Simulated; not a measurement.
# GaN (P6_3mc): P_N, q = −1

Wanted: the geometry of P_N at charge −1 in GaN (P6_3mc), and the states that it brings. We take a cell of 72 host atoms with 1 N taken out and 1 P put in.

Method: plane-wave PAW DFT, r2SCAN; relaxation and single points of a defect supercell at fixed charge in a uniform background.

### Step 1. The structure

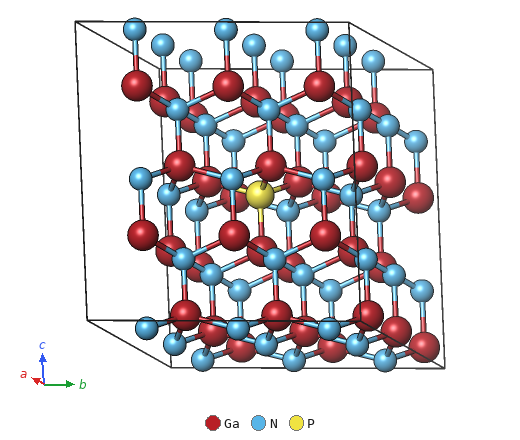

The starting structure, seen from a free direction (gallium red, nitrogen blue, phosphorus yellow). Some periodic images of atoms are drawn too.

The cell holds 72 atoms: 36 Ga, 35 N and 1 P. Cell: a = 9.550 Å, b = 9.550 Å, c = 10.368 Å, α = 90.0°, β = 90.0°, γ = 120.0°. It derives from GaN (space group P6_3mc). Nearest the centre at fractional (0.556, 0.444, 0.438): P35 at 0.00 Å, Ga26 at 1.95 Å, Ga58 at 1.95 Å, Ga34 at 1.95 Å, Ga33 at 1.95 Å, N28 at 3.18 Å, N32 at 3.18 Å, N60 at 3.18 Å. The cell carries charge −1.

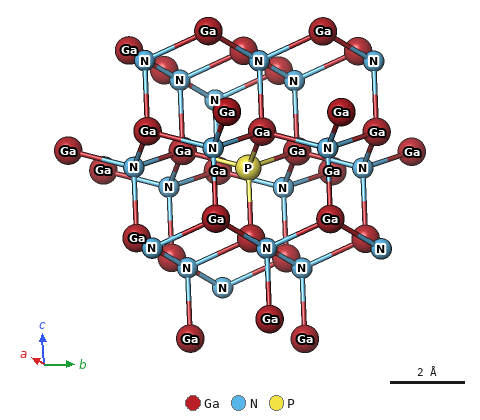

The atoms within 5 Å of the centre.

As a file:

```xyz
72
Lattice="9.5498 0.0000 0.0000 -4.7749 8.2704 0.0000 0.0000 0.0000 10.3677" Properties=species:S:1:pos:R:3 pbc="T T T"
Ga    1.5916    0.9189    2.5873
Ga    0.0000    1.8379    5.1792
N     1.5916    0.9189    4.5405
N     0.0000    1.8379    1.9486
Ga    1.5916    0.9189    7.7711
Ga    0.0000    1.8379   10.3630
N     1.5916    0.9189    9.7243
N     0.0000    1.8379    7.1324
Ga    0.0000    3.6757    2.5873
Ga   -1.5916    4.5947    5.1792
N     0.0000    3.6757    4.5405
N    -1.5916    4.5947    1.9486
Ga    0.0000    3.6757    7.7711
Ga   -1.5916    4.5947   10.3630
N     0.0000    3.6757    9.7243
N    -1.5916    4.5947    7.1324
Ga   -1.5916    6.4325    2.5873
Ga   -3.1833    7.3515    5.1792
N    -1.5916    6.4325    4.5405
N    -3.1833    7.3515    1.9486
Ga   -1.5916    6.4325    7.7711
Ga   -3.1833    7.3515   10.3630
N    -1.5916    6.4325    9.7243
N    -3.1833    7.3515    7.1324
Ga    4.7749    0.9189    2.5873
Ga    3.1833    1.8379    5.1792
N     4.7749    0.9189    4.5405
N     3.1833    1.8379    1.9486
Ga    4.7749    0.9189    7.7711
Ga    3.1833    1.8379   10.3630
N     4.7749    0.9189    9.7243
N     3.1833    1.8379    7.1324
Ga    3.1833    3.6757    2.5873
Ga    1.5916    4.5947    5.1792
P     3.1833    3.6757    4.5405
N     1.5916    4.5947    1.9486
Ga    3.1833    3.6757    7.7711
Ga    1.5916    4.5947   10.3630
N     3.1833    3.6757    9.7243
N     1.5916    4.5947    7.1324
Ga    1.5916    6.4325    2.5873
Ga    0.0000    7.3515    5.1792
N     1.5916    6.4325    4.5405
N     0.0000    7.3515    1.9486
Ga    1.5916    6.4325    7.7711
Ga    0.0000    7.3515   10.3630
N     1.5916    6.4325    9.7243
N     0.0000    7.3515    7.1324
Ga    7.9582    0.9189    2.5873
Ga    6.3665    1.8379    5.1792
N     7.9582    0.9189    4.5405
N     6.3665    1.8379    1.9486
Ga    7.9582    0.9189    7.7711
Ga    6.3665    1.8379   10.3630
N     7.9582    0.9189    9.7243
N     6.3665    1.8379    7.1324
Ga    6.3665    3.6757    2.5873
Ga    4.7749    4.5947    5.1792
N     6.3665    3.6757    4.5405
N     4.7749    4.5947    1.9486
Ga    6.3665    3.6757    7.7711
Ga    4.7749    4.5947   10.3630
N     6.3665    3.6757    9.7243
N     4.7749    4.5947    7.1324
Ga    4.7749    6.4325    2.5873
Ga    3.1833    7.3515    5.1792
N     4.7749    6.4325    4.5405
N     3.1833    7.3515    1.9486
Ga    4.7749    6.4325    7.7711
Ga    3.1833    7.3515   10.3630
N     4.7749    6.4325    9.7243
N     3.1833    7.3515    7.1324
```

Screening for the image-charge correction: ε∞ = (5.83, 5.83, 6.02), ε0 = (10.10, 10.10, 11.19), computed on the host (DFPT, PBEsol, on the r2SCAN cell), and a cell off the functional's own equilibrium shifts the ionic part.

The cell's shortest repeat is 9.5 Å.

Spin is on, and the cell's moment is fixed at 1 μB.

### Step 2. Relaxing the atoms, r2SCAN

Random displacements of about 0.05 Å break the site symmetry at the start, so that the relaxation can reach a distorted minimum if there is one. Forces are taken at one point at (¼, ¼, ¼). The cell holds 1 electron more than the neutral one, with a uniform background that keeps it neutral on the whole. The electron count is odd, so at least one spin is unpaired; this run locks the moment at 1 μB.

qm1_M1.relax/input.yaml reads:

```yaml
crystal:
  lattice:
    - [3.18327254, 0.0, 0.0]
    - [-1.59163627, 2.75679489, 0.0]
    - [0.0, 0.0, 5.18383161]
  atoms:
    - { symbol: Ga, position: [0.66666667, 0.33333333, 0.49910624] }
    - { symbol: Ga, position: [0.33333333, 0.66666667, 0.99910624] }
    - { symbol: "N", position: [0.66666667, 0.33333333, 0.87589376] }
    - { symbol: "N", position: [0.33333333, 0.66666667, 0.37589376] }
  supercell: [3, 3, 2]
  defects: [{ substitution: { at: 34, symbol: P } }]
total_charge: -1
basis:
  ecutwfc: 500
  xc_grid: 2
hamiltonian:
  xc: r2scan
  pseudopotentials: { kind: paw, paw: { folder: soft_1 } }
kpoints:
  mp_grid: { grid: [1, 1, 1], shift: [0.25, 0.25, 0.25] }
magnetization:
  spin_polarized: true
  initial_magnetization: 1
  spin_locking: { lock_magnetization: hard }
scf:
  occupations: { method: fixed }
  max_iter: 60
output:
  forces: true
  charged_corrections: { epsilon: [5.83, 5.83, 6.02], static_epsilon: [10.1, 10.1, 11.19] }
relax:
  f_tol: 0.02
  max_steps: 80
  random_displacement: { amplitude: 0.05, seed: 5603 }
checkpoint:
  write: "../qm1_M1.relax.run"
  compress: false
  write_wavefunctions: true
  write_every: 100000
```

The run is started by

```bash
$ dft run input.yaml --threads 8 --pin off --max-ram 15073MiB --backend cpu --events-out ev --progress --plain --runs-dir out
```

Numbers of over 12 decimals in the logs are rounded to 6 here.

The program printed:

```text
[... repeated set-up lines and file paths are left out, and long positions are rounded to six places ...]
Warning: This run holds its total moment fixed (magnetization.spin_locking.lock_magnetization: hard) and mixes its density by anderson or broyden (scf.mixing.algorithm, typed or taken by auto). [...]
Engine: dft, aarch64-unknown-linux-gnu
Pseudopotentials: kind: paw
Pseudopotential: Ga, paw, valence charge 13, recommended cutoff 500 eV (meta_gga), soft_1/Ga.paw
Pseudopotential: N, paw, valence charge 5, recommended cutoff 500 eV (meta_gga), soft_1/N.paw
Pseudopotential: P, paw, valence charge 5, recommended cutoff 500 eV (meta_gga), soft_1/P.paw
Functional definition: r2SCAN
  parameter k0 = 0.174
  parameter k1 = 0.065
  parameter a1 = 4.9479
  exchange = r2scan_x(k0 = k0, k1 = k1, a1 = a1)
  correlation = r2scan_c
Crystal: 72 atoms, lattice volume = 818.845 Å³
Basis set: ecut = 500 eV, 20899 PW (Γ), exchange–correlation on 144×144×160 points (8 copies of the dense FFT grid, shifted against one another)
Bands: 397, of which v1, the nominal top of the filled ones, is band 325 counted from 1 (324 counted from 0)
Symmetry: 1 space group operations
k-points: 1
Non-local potential: Ga, projectors of the file, l = 0: 2, l = 1: 2, l = 2: 3, l = 3: 1
Non-local potential: N, projectors of the file, l = 0: 2, l = 1: 2, l = 2: 1
Non-local potential: P, projectors of the file, l = 0: 2, l = 1: 2, l = 2: 1
PAW form: soft (Blöchl's): semilocal exchange-correlation on the pseudo side does not see the compensation charge
PAW frozen core: Ga, regenerated for the run's functional (the file was generated under x = pbe(κ = 0.804, μ = 0.219515), c = pbe(β = 0.066725))
PAW frozen core: N, regenerated for the run's functional (the file was generated under x = pbe(κ = 0.804, μ = 0.219515), c = pbe(β = 0.066725))
PAW frozen core: P, regenerated for the run's functional (the file was generated under x = pbe(κ = 0.804, μ = 0.219515), c = pbe(β = 0.066725))
PAW one-centre angular grid: Ga, 590 points (default); XC on 160 Gauss nodes
PAW one-centre angular grid: N, 302 points (default); XC on 160 Gauss nodes
PAW one-centre angular grid: P, 302 points (default); XC on 160 Gauss nodes
Initial density: superposition of atomic densities (chi_scale 0.1, normalization cell, long waves kept (reshape's long-wave potential 0.22 eV rms))
Starting moments: Σ|m| = 1 μB on 72 of 72 sites
Initial wavefunctions: pseudopotential atomic-orbital guess
Functional: x = r2scan, c = r2scan; τ floored in thin density (d = 2e-4 eV/Å³)
SCF iter   1: F=—  HF=-150720.283169 eV  |F-HF|=—  |Δ(HF+E_count)|=         —  Δρ=5.56e-2 (↑5.40e-2 ↓5.56e-2)  dr2=8.40e1  dr2_τ=2.52e0  dr2_m=2.04e-2  M=1.000 μB ∫|m|=1.036 μB  β_m=1.20  ethr=3.10e-3  ⟨swp⟩=5.0  Hψ=2336  notcnv=0  defer=128
preconditioner: auto → Resta (q_TF=auto, 2.625 Å⁻¹)  ε∞=4.5  [insulator: Δε(μ)=0.651 eV  Ē_g=17.733 eV  n_scr=236 (ndim 8)  ℏωp=33.1 eV  f_vac=0.000  ε∞_Penn≈4.5]
spin=Collinear: Resta preconditioning applied to the charge; magnetization (m = ρ↑ − ρ↓) channel mixes plain (no charge-response kernel on spin).
SCF iter   2: F=—  HF=-150707.399048 eV  |F-HF|=—  |Δ(HF+E_count)|=    1.29e1  Δρ=3.51e-2 (↑3.51e-2 ↓3.48e-2)  dr2=3.05e1  dr2_τ=1.25e-1  dr2_m=5.28e-4  M=1.000 μB ∫|m|=1.093 μB  β_m=1.20  ethr=3.10e-3  ⟨swp⟩=2.0  Hψ=1298  notcnv=0  defer=128  κ⁻¹=1.0e0(r=1)
SCF iter   3: F=—  HF=-150705.320550 eV  |F-HF|=—  |Δ(HF+E_count)|=    2.08e0  Δρ=1.66e-2 (↑1.63e-2 ↓1.66e-2)  dr2=5.25e0  dr2_τ=2.80e-2  dr2_m=6.66e-4  M=1.000 μB ∫|m|=1.117 μB  β_m=1.20  ethr=3.10e-3  ⟨swp⟩=3.0  Hψ=1329  notcnv=0  defer=136  κ⁻¹=8.1e-2(r=2)
SCF iter   4: F=—  HF=-150705.352193 eV  |F-HF|=—  |Δ(HF+E_count)|=   3.16e-2  Δρ=9.06e-3 (↑9.06e-3 ↓8.86e-3)  dr2=1.51e0  dr2_τ=1.43e-2  dr2_m=2.23e-4  M=1.000 μB ∫|m|=1.109 μB  β_m=1.20  ethr=8.10e-4  ⟨swp⟩=2.5  Hψ=887  notcnv=0  defer=140  κ⁻¹=1.1e-2(r=3)
SCF iter   5: F=—  HF=-150705.290584 eV  |F-HF|=—  |Δ(HF+E_count)|=   6.16e-2  Δρ=2.01e-3 (↑2.01e-3 ↓1.83e-3)  dr2=9.79e-2  dr2_τ=5.19e-4  dr2_m=3.56e-4  M=1.000 μB ∫|m|=1.106 μB  β_m=1.20  ethr=2.32e-4  ⟨swp⟩=3.0  Hψ=1353  notcnv=0  defer=141  κ⁻¹=1.9e-4(r=4)
SCF iter   6: F=—  HF=-150705.323147 eV  |F-HF|=—  |Δ(HF+E_count)|=   3.26e-2  Δρ=1.63e-3 (↑1.32e-3 ↓1.63e-3)  dr2=3.25e-2  dr2_τ=3.08e-4  dr2_m=5.39e-4  M=1.000 μB ∫|m|=1.130 μB  β_m=1.20  ethr=1.51e-5  ⟨swp⟩=3.5  Hψ=1312  notcnv=0  defer=141  κ⁻¹=1.4e-4(r=5)
SCF iter   7: F=—  HF=-150705.340417 eV  |F-HF|=—  |Δ(HF+E_count)|=   1.73e-2  Δρ=4.82e-4 (↑4.82e-4 ↓4.46e-4)  dr2=3.54e-3  dr2_τ=2.02e-5  dr2_m=3.08e-5  M=1.000 μB ∫|m|=1.124 μB  β_m=1.20  ethr=5.01e-6  ⟨swp⟩=3.0  Hψ=1248  notcnv=0  defer=141  κ⁻¹=2.1e-5(r=6)
SCF iter   8: F=—  HF=-150705.341095 eV  |F-HF|=—  |Δ(HF+E_count)|=   6.79e-4  Δρ=1.83e-4 (↑1.83e-4 ↓1.42e-4)  dr2=9.21e-4  dr2_τ=9.23e-6  dr2_m=1.84e-5  M=1.000 μB ∫|m|=1.111 μB  β_m=1.20  ethr=5.45e-7  ⟨swp⟩=2.0  Hψ=1232  notcnv=0  defer=141  κ⁻¹=6.2e-6(r=7)
SCF iter   9: F=—  HF=-150705.341150 eV  |F-HF|=—  |Δ(HF+E_count)|=   5.50e-5  Δρ=7.03e-5 (↑6.64e-5 ↓7.03e-5)  dr2=8.19e-5  dr2_τ=1.58e-6  dr2_m=5.00e-6  M=1.000 μB ∫|m|=1.115 μB  β_m=1.20  ethr=1.42e-7  ⟨swp⟩=2.0  Hψ=1271  notcnv=0  defer=141  κ⁻¹=2.8e-6(r=8)
SCF iter  10: F=—  HF=-150705.341280 eV  |F-HF|=—  |Δ(HF+E_count)|=   1.30e-4  Δρ=3.82e-5 (↑3.82e-5 ↓3.55e-5)  dr2=1.85e-5  dr2_τ=1.87e-7  dr2_m=3.00e-7  M=1.000 μB ∫|m|=1.118 μB  β_m=1.20  ethr=1.26e-8  ⟨swp⟩=2.0  Hψ=1307  notcnv=0  defer=141  κ⁻¹=3.6e-7(r=8)
SCF iter  11: F=—  HF=-150705.341312 eV  |F-HF|=—  |Δ(HF+E_count)|=   3.15e-5  Δρ=2.63e-5 (↑2.44e-5 ↓2.63e-5)  dr2=8.65e-6  dr2_τ=7.21e-8  dr2_m=3.54e-8  M=1.000 μB ∫|m|=1.117 μB  β_m=1.20  ethr=1.54e-9  ⟨swp⟩=3.5  Hψ=2101  notcnv=0  κ⁻¹=9.0e-7(r=8)
SCF iter  12: F=—  HF=-150705.341330 eV  |F-HF|=—  |Δ(HF+E_count)|=   1.82e-5  Δρ=8.95e-6 (↑8.95e-6 ↓8.20e-6)  dr2=1.49e-6  dr2_τ=1.47e-8  dr2_m=6.57e-8  M=1.000 μB ∫|m|=1.117 μB  β_m=1.20  ethr=1.33e-9  ⟨swp⟩=3.0  Hψ=2100  notcnv=0  κ⁻¹=2.8e-7(r=8)
SCF iter  13: F=-150705.341330 eV  HF=-150705.341330 eV  |F-HF|=3.40e-7  |Δ(HF+E_count)|=   3.26e-7  Δρ=3.51e-6 (↑3.50e-6 ↓3.51e-6)  dr2=2.16e-7  dr2_τ=1.72e-9  dr2_m=9.23e-9  M=1.000 μB ∫|m|=1.117 μB  ethr=2.29e-10  ⟨swp⟩=2.0  Hψ=1451  notcnv=0
SCF 1 converged in 13 iterations: F = -150705.341330 eV  dr2 = 2.16e-7
  greatest PAW one-centre occupation: 0.994 electrons in one spin orbital (limit 2), on the Ga atom at site 17 (counted from 0), in its partial waves of l = 2
[...]
SCF iter   2: F=—  HF=-150710.085548 eV  |F-HF|=—  |Δ(HF+E_count)|=   1.02e-3  Δρ=2.03e-4 (↑2.03e-4 ↓1.99e-4)  dr2=4.75e-4  dr2_τ=1.11e-6  dr2_m=6.43e-8  M=1.000 μB ∫|m|=1.116 μB  β_m=1.20  ethr=1.56e-7  ⟨swp⟩=2.0  Hψ=1517  notcnv=0  defer=141  κ⁻¹=1.0e0(r=1)
SCF iter   3: F=—  HF=-150710.085511 eV  |F-HF|=—  |Δ(HF+E_count)|=   3.73e-5  Δρ=1.10e-4 (↑1.07e-4 ↓1.10e-4)  dr2=1.48e-4  dr2_τ=5.31e-7  dr2_m=3.46e-8  M=1.000 μB ∫|m|=1.116 μB  β_m=1.20  ethr=7.31e-8  ⟨swp⟩=2.0  Hψ=1238  notcnv=0  defer=136  κ⁻¹=1.1e-1(r=2)
SCF iter   4: F=—  HF=-150710.085521 eV  |F-HF|=—  |Δ(HF+E_count)|=   9.60e-6  Δρ=2.06e-5 (↑2.05e-5 ↓2.06e-5)  dr2=1.43e-5  dr2_τ=6.35e-8  dr2_m=1.45e-8  M=1.000 μB ∫|m|=1.116 μB  β_m=1.20  ethr=2.28e-8  ⟨swp⟩=2.0  Hψ=1239  notcnv=0  defer=136  κ⁻¹=3.8e-3(r=3)
SCF iter   5: F=—  HF=-150710.086033 eV  |F-HF|=—  |Δ(HF+E_count)|=   5.13e-4  Δρ=1.30e-5 (↑1.30e-5 ↓1.19e-5)  dr2=4.57e-6  dr2_τ=1.24e-8  dr2_m=1.64e-8  M=1.000 μB ∫|m|=1.116 μB  β_m=1.20  ethr=2.21e-9  ⟨swp⟩=2.5  Hψ=880  notcnv=0  defer=136  κ⁻¹=1.2e-3(r=4)
SCF iter   6: F=—  HF=-150710.086034 eV  |F-HF|=—  |Δ(HF+E_count)|=   6.66e-7  Δρ=6.77e-6 (↑5.72e-6 ↓6.77e-6)  dr2=1.05e-6  dr2_τ=4.30e-9  dr2_m=9.17e-9  M=1.000 μB ∫|m|=1.116 μB  β_m=1.20  ethr=7.05e-10  ⟨swp⟩=2.0  Hψ=879  notcnv=0  defer=136  κ⁻¹=5.0e-4(r=5)
SCF iter   7: F=—  HF=-150710.086034 eV  |F-HF|=—  |Δ(HF+E_count)|=   1.25e-7  Δρ=1.63e-6 (↑1.53e-6 ↓1.63e-6)  dr2=7.01e-8  dr2_τ=3.37e-10  dr2_m=2.89e-9  M=1.000 μB ∫|m|=1.116 μB  β_m=1.20  ethr=1.54e-11  ⟨swp⟩=3.0  Hψ=2709  notcnv=0  κ⁻¹=9.3e-5(r=6)
SCF iter   8: F=-150710.086034 eV  HF=-150710.086034 eV  |F-HF|=6.39e-8  |Δ(HF+E_count)|=   6.01e-8  Δρ=1.11e-6 (↑1.11e-6 ↓1.04e-6)  dr2=3.02e-8  dr2_τ=1.46e-10  dr2_m=8.42e-11  M=1.000 μB ∫|m|=1.116 μB  ethr=1.08e-11  ⟨swp⟩=3.0  Hψ=1670  notcnv=0
SCF 6 converged in 8 iterations: F = -150710.086034 eV  dr2 = 3.02e-8
relax step   6: F+E_penalty+E_count = -150710.08603385 eV  Δ(F+E_penalty+E_count) = -1.028e-3 eV  max|allowed force component| = 1.108e-2 eV/Å  Δτ_max = 0.0080 Å  (8 SCF iters, accepted)
NSCF: frozen V_eff on 1 k-points
the band table was solved once a step of the walk had ended and its energy, with any forces and stress, was formed, with the checks that follow a solve (3001 applications of the Hamiltonian). They found nothing against the state; [...]
iter 1 solved again at ethr=4.67e-12 eV; its pass at ethr=3.10e-3 eV (dr2=3.03e-8 eV) is discarded
SCF iter   1: F=—  HF=-150710.086034 eV  |F-HF|=—  |Δ(HF+E_count)|=         —  Δρ=1.11e-6 (↑1.11e-6 ↓1.04e-6)  dr2=3.03e-8  dr2_τ=1.46e-10  dr2_m=8.38e-11  M=1.000 μB ∫|m|=1.116 μB  β_m=1.20  ethr=4.67e-12  ⟨swp⟩=2.5  Hψ=2846  notcnv=0
SCF iter   2: F=-150710.086034 eV  HF=-150710.086034 eV  |F-HF|=3.56e-8  |Δ(HF+E_count)|=   3.55e-8  Δρ=8.59e-7 (↑8.45e-7 ↓8.59e-7)  dr2=1.85e-8  dr2_τ=8.45e-11  dr2_m=4.69e-12  M=1.000 μB ∫|m|=1.116 μB  ethr=4.66e-12  ⟨swp⟩=3.0  Hψ=1453  notcnv=0
SCF 7 converged in 2 iterations: F = -150710.086034 eV  dr2 = 1.85e-8
NSCF: frozen V_eff on 1 k-points
the band table was solved once a step of the walk had ended and its energy, with any forces and stress, was formed, with the checks that follow a solve (2231 applications of the Hamiltonian). They found nothing against the state; [...]
SCF converged after 2 iterations
Stability not checked: this state was not tested for a lower state beside it, because the mixer in use, unlike msr1, does not test its closes by its own steps (another_mixer; see scf.mixing.algorithm and scf.lower_state_search)
Magnetization: 1.0000 μB (325.0000 up, 324.0000 down)
Absolute magnetization: 1.0791 μB (∫|ρ↑−ρ↓|, with the PAW one-centre terms)
Spin contamination: 0.0004 ħ² per cell (⟨S²⟩ above its minimum at these occupations)
Per-site moments (μB) at R_I (Å): [(0.00252285, 0.801819), (0.002812, 0.801570), (0.011981, 0.789187), [... 69 left out ...]
Free energy (F): -150710.086034 eV
Harris-Foulkes:  -150710.086034 eV  (|F-HF|=3.56e-8)
Internal energy: -150710.086034 eV  (E = F + TS)
E sigma→0 (E₀):  -150710.086034 eV
Fermi energy:    13.429487 (↑ 13.429487, ↓ 9.637120) eV
--- Per-component energies (eV) ---
  E_band       = -449.223535
  E_kinetic    = 8639.356229
  E_local      = -51073.946242  (includes V_loc(G=0)·N_el)
  E_nonlocal   = -1912.244504
  E_hartree    = 32462.813611
  E_xc         = -4204.166997
  E_vxc        = -5057.243557  (∫ρ·V_xc dr)
  E_paw        = -77518.828820  (= ΣΔE_a)
  E_vpaw       = -16245.558376  (= ΣTr[D̂ρ^β])
  E_aug_tail   = 0.000922  (compensation charges beyond the density's cutoff)
  E_vtau       = 274.783849  (kinetic-family band-sum trace: ∫τ·v_τ [+ j·A + Jᵃ·Aᵃ] dr)
  E_ewald      = -57078.434271
  E_core_change = -24.635962  (= ΣΔE_core)
  E_smearing   = -0.000000  (= −TS)
  E_closure    = 0.000000  (closes the sum)
  E_deformation_potential = -18.256668  (in the stress; not in F)
  Σ components = -150710.086034   (vs F -150710.086034, Δ=0.00e0)
--- Forces (eV/Å), atoms counted from 1 ---
  atom   1  Ga     0.00380882     0.00412283    -0.00398590
  atom   2  Ga     0.00408532     0.00089707    -0.00206573
  [... 23 atoms left out ...]
  atom  26  Ga    -0.00079312     0.00591784    -0.00096866
  [... 1 atom left out ...]
  atom  28  N      0.00256969    -0.00702399    -0.00155521
  [... 3 atoms left out ...]
  atom  32  N      0.00242881    -0.00529271     0.00312729
  atom  33  Ga    -0.00055990     0.00040656     0.00072350
  atom  34  Ga     0.01010132    -0.00480649    -0.00328233
  atom  35  P     -0.00132993    -0.00070145    -0.00516519
  atom  36  N     -0.00913778     0.00533908    -0.00036614
  [... 21 atoms left out ...]
  atom  58  Ga    -0.00647756    -0.00320037    -0.00087602
  [... 1 atom left out ...]
  atom  60  N      0.00705277     0.00133397    -0.00224378
  [... 3 atoms left out ...]
  atom  64  N      0.00524763     0.00072793     0.00433060
  [... 8 atoms left out ...]
  max |Σ_I F_I| component: 7.00e-3 eV/Å
--- Charged-cell corrections in eV (Makov–Payne, q = -1.000 e, ε = [10.100, 10.100, 11.190]) ---
  F (periodic)     = -150710.086034  (uncorrected; the corrections below are reported, never added to it)
  E_corr1          = +0.209877  (monopole, q²α_M/2ε̄L, of the cell on which ε is isotropic)
  F Makov-Payne    = -150709.876157  (F + E_corr1; no measured alignment; for a localised charge, not one spread in a band: unchecked)
  no potential alignment in this run, which stands beside a crystal: run the host's input off dft write-host-input, and read the two finished runs by dft place-levels (neither reads a slab, a wire or a sheet, whose cell leaves a vacuum)
--- Band table (eV) ---
  k-point 0 ↑: bands = ["-7.0661", "-6.8644", "-6.8378", "-6.7695", [... 389 left out ...] "18.8112", "18.9262", "18.9297", "19.0742"]
  k-point 0 ↓: bands = ["-7.0422", "-6.8410", "-6.8148", "-6.7473", [... 389 left out ...] "18.8480", "18.9610", "18.9689", "19.1100"]
--- Relaxed structure (6 steps of the walk, 6 accepted, 0 SCFs on fresh bases) ---
  F+E_penalty+E_count = -150710.08603385 eV   max|allowed force component| = 1.108e-2 eV/Å
  atoms:
    - { symbol: Ga, position: [0.223597, 0.111579, 0.248859] }
    - { symbol: Ga, position: [0.111714, 0.223070, 0.499263] }
    [... 23 atoms left out ...]
    - { symbol: Ga, position: [0.431827, 0.197059, 0.508325] }
    [... 1 atom left out ...]
    - { symbol: N, position: [0.442354, 0.217574, 0.179976] }
    [... 3 atoms left out ...]
    - { symbol: N, position: [0.442351, 0.217749, 0.694402] }
    - { symbol: Ga, position: [0.556373, 0.444982, 0.222591] }
    - { symbol: Ga, position: [0.431724, 0.569420, 0.508216] }
    - { symbol: P, position: [0.556520, 0.445545, 0.435599] }
    - { symbol: N, position: [0.442588, 0.558838, 0.180090] }
    [... 21 atoms left out ...]
    - { symbol: Ga, position: [0.804953, 0.569764, 0.508417] }
    [... 1 atom left out ...]
    - { symbol: N, position: [0.783820, 0.559007, 0.179835] }
    [... 3 atoms left out ...]
    - { symbol: N, position: [0.783702, 0.559021, 0.694308] }
    [... 8 atoms left out ...]
```

Wall time 4.1 min (8 threads of Arm Neoverse V1, shared host); peak memory 5 GiB.

[end of part 1 of 2]

[Logs are printed without paths, hosts, clocks, repeated set-up lines and the standing remarks that a program may print on its own settings, such as how far it seeks lower states.]

[Hosts, paths, dates, database ids (printed as entryN), source tags and the programs' standing remarks are cut or masked in the printed files.]

[A defect's name tells the site on which it was built; relaxed atoms can leave that site.]

[For some hosts the program warned that the k-mesh of the response run may be too coarse for force constants and the static dielectric constant; such warnings are not shown here.]
